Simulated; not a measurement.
**Single-point calculation of InAs**

- system: InAs (P6₃mc, 4 atoms in the cell)
- method: DFT LDA, scalar-relativistic, plane waves, PAW, PAW set soft_1, no spin polarisation

The structure derives from a Materials Project entry. Figures and captions count atoms from 1; the log counts them from 0 in places.

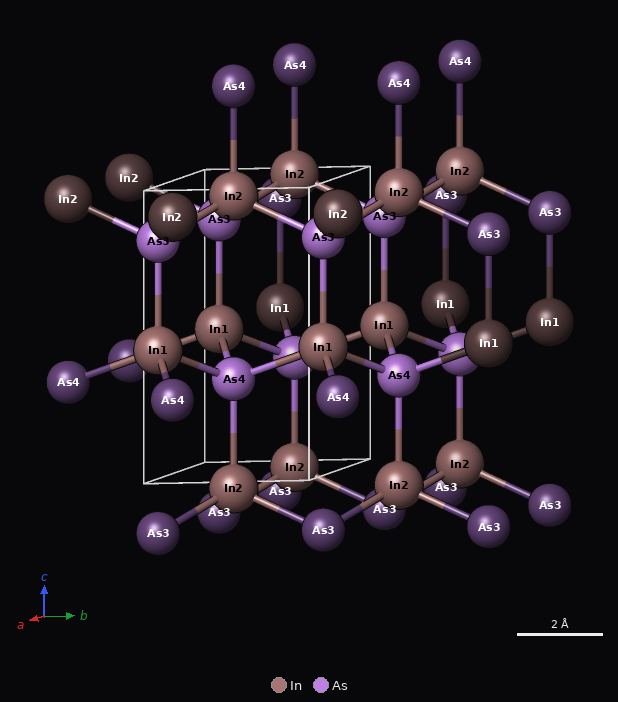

Figure 1. The structure as given in the input (ball-and-stick view of the cell of the calculation, repeated 2 × 2 × 1, seen slightly off an axis; neighbours outside the cell are drawn fainter; atoms are numbered from 1 in the order of the input). An atom can appear more than once, as a periodic image.

**Input**
```yaml
crystal:
  lattice:
    - [3.9529, 0.0, 0.0]
    - [-1.97645, 3.4233118186, 0.0]
    - [0.0, 0.0, 6.9884576914]
  atoms:
    - { symbol: In, position: [0.6666666667, 0.3333333333, 0.5005961501] }
    - { symbol: In, position: [0.3333333333, 0.6666666667, 0.0005961501] }
    - { symbol: As, position: [0.6666666667, 0.3333333333, 0.8749038499] }
    - { symbol: As, position: [0.3333333333, 0.6666666667, 0.3749038499] }
basis:
  ecutwfc: 420
kpoints:
  mp_grid: { grid: [12, 12, 6] }
hamiltonian:
  xc: lda
  pseudopotentials: { kind: paw, paw: { folder: soft_1 } }
scf:
  occupations: { method: gaussian, width: 0.15 }
output:
  forces: true
  stress: true
  eigenvalues: true
  write_density: true
  write_potential: true
  elf: true
  volumetric_format: npy
```

Launch command:
```bash
dft run input.yaml --threads 2 --pin off --max-ram 4096MiB --backend cpu --events-out ev --progress --plain --runs-dir out
```

**Log**
```
Warning: [file] the record states the generating functional pbe (its physics header spells it `PBE`), which answers neither for hamiltonian.xc's functional nor for the lda family's — results may be inconsistent (PPs are generated against a specific XC)
Warning: [file] the record states the generating functional pbe (its physics header spells it `PBE`), which answers neither for hamiltonian.xc's functional nor for the lda family's — results may be inconsistent (PPs are generated against a specific XC)
Engine: dft, aarch64-unknown-linux-gnu
Pseudopotentials: kind: paw
Pseudopotential: In, paw, valence charge 13, recommended cutoff 420 eV (normal), [file]
Pseudopotential: As, paw, valence charge 15, recommended cutoff 420 eV (normal), [file]
Functional definition: SPW92
  exchange = slater_x
  correlation = pw_c
Crystal: 4 atoms, lattice volume = 94.568 Å³
Basis set: ecut = 420 eV, 1859 PW (Γ)
Bands: 34, of which v1, the nominal top of the filled ones, is band 28 counted from 1 (27 counted from 0)
Symmetry: 12 space group operations
Space group: P63mc (ITA 186), of the structure as read, at distance tolerance 4.6e-5 Å
k-points: 76 of 864 (time reversal used)
Non-local potential: In, projectors of the file, l = 0: 2, l = 1: 2, l = 2: 2, l = 3: 1
Non-local potential: As, projectors of the file, l = 0: 2, l = 1: 2, l = 2: 3, l = 3: 1
PAW form: soft (Blöchl's): semilocal exchange-correlation on the pseudo side does not see the compensation charge
PAW frozen core: In, regenerated for the run's functional, and the local potential with it (the file was generated under x = pbe(κ = 0.804, μ = 0.2195149727645171), c = pbe(β = 0.06672455060314922))
PAW frozen core: As, regenerated for the run's functional, and the local potential with it (the file was generated under x = pbe(κ = 0.804, μ = 0.2195149727645171), c = pbe(β = 0.06672455060314922))
PAW one-centre angular grid: In, 590 points (default); XC on 64 Gauss nodes
PAW one-centre angular grid: As, 590 points (default); XC on 64 Gauss nodes
Initial density: superposition of atomic densities (chi_scale 0.1, normalization cell, long waves kept (reshape's long-wave potential 0.00 eV rms))
Initial wavefunctions: pseudopotential atomic-orbital guess
Functional: x = slater, c = lda
SCF iter   1: F=—  HF=-20462.218002 eV  |F-HF|=—  |Δ(HF+E_count)|=         —  Δρ=3.40e-2  dr2=1.01e0  ethr=3.10e-3  ⟨swp⟩=6.2  Hψ=11256  notcnv=0
preconditioner: auto → Resta (q_TF=auto, 2.500 Å⁻¹)  ε∞=3.5  [insulator: Δε(μ)=0.354 eV  Ē_g=14.597 eV  σ=0.150 eV  W_gap=0.89  n_scr=22 (ndim 8)  ℏωp=22.9 eV  f_vac=0.003  D(μ)=0.01/eV (n_scr^D=0)  ε∞_Penn≈3.5]
SCF iter   2: F=—  HF=-20461.971457 eV  |F-HF|=—  |Δ(HF+E_count)|=   2.47e-1  Δρ=1.92e-2  dr2=3.18e-1  ethr=1.80e-3  ⟨swp⟩=2.0  Hψ=3536  notcnv=0  defer=111
SCF iter   3: F=—  HF=-20461.881296 eV  |F-HF|=—  |Δ(HF+E_count)|=   9.02e-2  Δρ=2.57e-3  dr2=8.69e-3  ethr=5.68e-4  ⟨swp⟩=2.9  Hψ=4727  notcnv=0  defer=111
SCF iter   4: F=—  HF=-20461.877742 eV  |F-HF|=—  |Δ(HF+E_count)|=   3.55e-3  Δρ=1.13e-3  dr2=1.57e-3  ethr=1.55e-5  ⟨swp⟩=2.0  Hψ=4602  notcnv=0  defer=111
SCF iter   5: F=—  HF=-20461.877673 eV  |F-HF|=—  |Δ(HF+E_count)|=   6.97e-5  Δρ=3.97e-4  dr2=2.37e-4  ethr=2.80e-6  ⟨swp⟩=2.0  Hψ=4574  notcnv=0  defer=111
SCF iter   6: F=—  HF=-20461.877699 eV  |F-HF|=—  |Δ(HF+E_count)|=   2.58e-5  Δρ=1.15e-4  dr2=1.35e-5  ethr=4.23e-7  ⟨swp⟩=3.0  Hψ=4593  notcnv=0  defer=111
SCF iter   7: F=—  HF=-20461.877706 eV  |F-HF|=—  |Δ(HF+E_count)|=   7.53e-6  Δρ=2.15e-5  dr2=4.64e-7  ethr=2.41e-8  ⟨swp⟩=3.0  Hψ=4855  notcnv=0  defer=111
SCF iter   8: F=-20461.877706 eV  HF=-20461.877706 eV  |F-HF|=1.04e-8  |Δ(HF+E_count)|=   3.10e-7  Δρ=4.59e-6  dr2=2.28e-8  ethr=1.79e-10  ⟨swp⟩=14.1  Hψ=20602  notcnv=0
SCF 1 converged in 8 iterations: F = -20461.877706 eV  dr2 = 2.28e-8
  greatest PAW one-centre occupation: 0.999 electrons in one spin orbital (limit 2), on the As atom at site 2 (counted from 0), in its partial waves of l = 2
SCF converged after 8 iterations
Free energy (F): -20461.877706 eV
Harris-Foulkes:  -20461.877706 eV  (|F-HF|=1.04e-8)
Internal energy: -20461.877359 eV  (E = F + TS)
E sigma→0 (E₀):  -20461.877533 eV
Entropy (-TS):   -0.000347 eV (-0.087 meV/atom)
Fermi energy:    9.894653 eV
--- Per-component energies (eV) ---
  E_band       = -550.160456
  E_kinetic    = 648.217908
  E_local      = -6567.602846  (includes V_loc(G=0)·N_el)
  E_nonlocal   = -118.358705
  E_hartree    = 3309.400339
  E_xc         = -429.649903
  E_vxc        = -335.718664  (∫ρ·V_xc dr)
  E_paw        = -12004.393373  (= ΣΔE_a)
  E_vpaw       = -795.502000  (= ΣTr[D̂ρ^β])
  E_aug_tail   = 0.000142  (compensation charges beyond the density's cutoff)
  E_ewald      = -5304.210447
  E_core_change = 4.719527  (= ΣΔE_core)
  E_smearing   = -0.000347  (= −TS)
  E_closure    = 0.000000  (closes the sum)
  Σ components = -20461.877706   (vs F -20461.877706, Δ=0.00e0)
--- Forces (eV/Å), atoms counted from 1 ---
  atom   1  In    -0.00000000     0.00000000     1.07192382
  atom   2  In    -0.00000000    -0.00000000     1.07192382
  atom   3  As     0.00000000    -0.00000000    -1.07191211
  atom   4  As    -0.00000000    -0.00000000    -1.07191211
  max |Σ_I F_I| component: 2.34e-5 eV/Å
--- Stress (GPa, compression-positive) ---
       17.546223      -0.000000       0.000000
        0.000000      17.546223       0.000000
        0.000000       0.000000       3.866566
  P = ⅓ Tr σ = 12.9863 GPa (129.863 kbar)
--- Band table (eV; the first three rows and the last of 76) ---
  k-point 0: bands = ["-25.7970", "-25.7968", "-25.7963", "-25.7963", "-25.7962", "-25.7962", "-25.7807", "-25.7807", "-25.7802", "-25.7802", "-5.3603", "-5.1940", "-5.1940", "-5.1690", "-5.1690", "-5.1667", "-4.9834", "-4.9834", "-4.9541", "-4.9541", "-3.4719", "-1.8166", "2.9283", "8.7248", "8.7248", "9.2349", "9.7862", "9.7862", "9.8865", "11.1547", "13.2155", "13.7640", "13.7640", "15.2858"]
  k-point 1: bands = ["-25.7970", "-25.7968", "-25.7963", "-25.7963", "-25.7962", "-25.7962", "-25.7807", "-25.7807", "-25.7803", "-25.7803", "-5.3497", "-5.1926", "-5.1926", "-5.1832", "-5.1709", "-5.1709", "-4.9812", "-4.9812", "-4.9559", "-4.9559", "-3.3882", "-1.9807", "3.2429", "8.0321", "8.7835", "8.7835", "9.6977", "9.6977", "10.9555", "11.2100", "13.1888", "13.8462", "13.8462", "15.1385"]
  k-point 2: bands = ["-25.7969", "-25.7968", "-25.7963", "-25.7963", "-25.7962", "-25.7962", "-25.7806", "-25.7806", "-25.7804", "-25.7804", "-5.3194", "-5.2246", "-5.1885", "-5.1885", "-5.1760", "-5.1760", "-4.9754", "-4.9754", "-4.9608", "-4.9608", "-3.1494", "-2.3628", "4.0722", "6.5812", "8.9508", "8.9508", "9.4731", "9.4731", "11.3683", "11.6584", "13.6078", "14.0743", "14.0743", "14.7947"]
  k-point 75: bands = ["-25.7967", "-25.7967", "-25.7963", "-25.7963", "-25.7959", "-25.7959", "-25.7800", "-25.7800", "-25.7797", "-25.7797", "-5.4838", "-5.4838", "-5.1103", "-5.1103", "-5.0558", "-5.0558", "-4.9857", "-4.9857", "-4.9727", "-4.9727", "-0.7121", "-0.7121", "3.0661", "3.0661", "5.5193", "5.5193", "7.5986", "7.5986", "11.5412", "11.5412", "13.7374", "13.7374", "16.2061", "16.2061"]
```

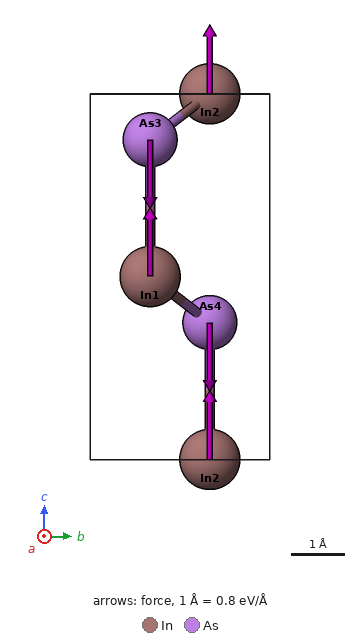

Figure 2. Forces on the atoms as pink arrows (ball-and-stick view of the cell of the calculation, along the a axis; atoms are numbered from 1 in the order of the input). The largest act on In1, In2 (1.07 eV/Å); As3, As4 (1.07 eV/Å). The geometry is not a stationary point of this energy.

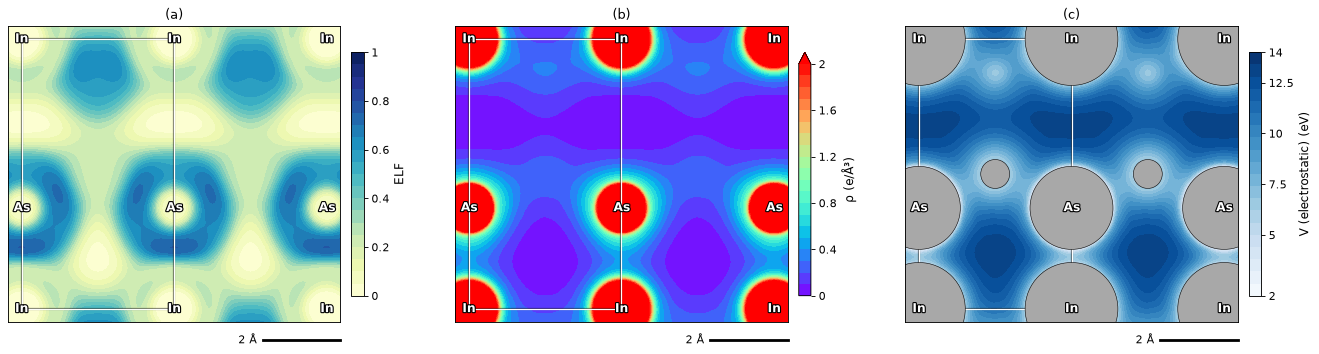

Figure 3. (a) ELF; (b) valence electron density; (c) electrostatic potential (local pseudopotential plus Hartree) felt by an electron on the (100) plane of the conventional cell. Grey discs, where drawn, cover atomic cores. The section cuts through In and As sites. In–As (2.62 Å): ρ at the midpoint is about 0.41 e/Å³; the ELF peaks at about 0.75 between the atoms. Away from the nuclei the density in this plane falls to 0.03 e/Å³ at its lowest. Outside the cores the potential energy rises away from the atoms and is highest about 2.3 Å from the nearest atoms; outside the discs it spans about 11 eV, and its zero is arbitrary. In a PAW calculation such maps are meaningful between the atoms, not at the nuclei.

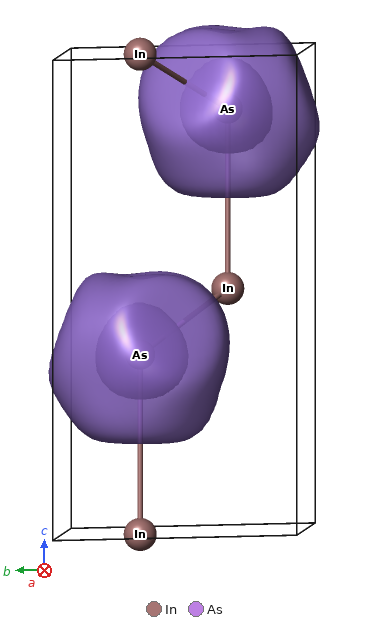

Figure 4. Isosurface of the electron localisation function at 0.55 (purple), seen at an oblique angle. Core shells and regions of very low density are left out. Sticks mark near contacts. The outline is the cell set on symmetry axes. Along the contacts the grid gives the following. In–As (2.45 Å): the ELF peaks at about 0.75 between the atoms. In–As (2.62 Å): the ELF peaks at about 0.75 between the atoms.

**Results in brief**

- outcome: converged
- space group (tolerance 0.01 Å): P6₃mc (186)
- electrons treated: 56
- free energy: −20461.8777 eV
- Fermi energy: 9.895 eV
- gap on the k-point mesh: 0.10 eV by band count, under the smearing
- pressure: 12.99 GPa
- largest force (length of the vector): 1.072 eV/Å
- hardware: 2 threads of Arm Neoverse V1, 24 GiB of memory available, shared host
- wall time: 17 s (CPU time 34 s)
- peak memory: 0.44 GiB

**Remarks**

Warnings of the run: the PAW datasets were made with another functional.
